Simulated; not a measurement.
# Electron bands of LaAl₂

LaAl₂ (space group Fd3̄m, No. 227), a = 8.129 Å. The plot shows bands calculated with the LDA+U functional (a plane-wave cutoff of 420 eV and 8 × 8 × 8 k-points). Dots are the computed points. Zero is the Fermi level.

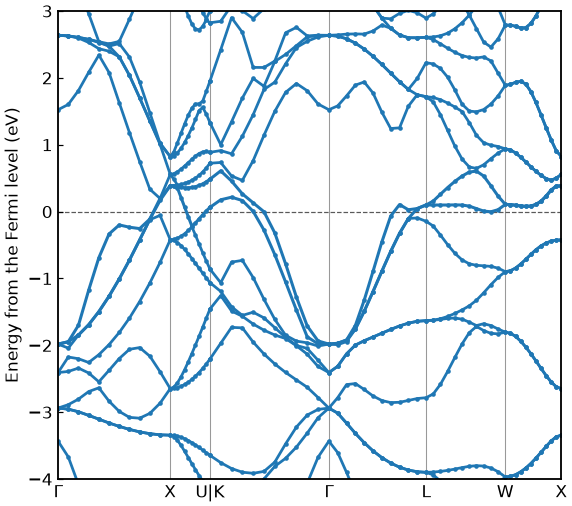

Two bands cross the Fermi level on these lines, so there is no gap. The lowest of them runs from −1.98 eV at Γ to 0.39 eV at X. Another, higher up, runs from −1.98 eV at Γ to 0.61 eV between K and Γ (about 9 % of the way from K). The run says nothing on whether this crystal structure is the stable one.

Measured cost: 6.2 s on 4 threads of Intel Xeon Platinum 8581C at 2.10GHz (Emerald Rapids), shared host (SCF, bands and DOS, LDA+U, LaAl2, 6 atoms, k-mesh 8×8×8, cutoff 420 eV, dense mesh 12×12×12).
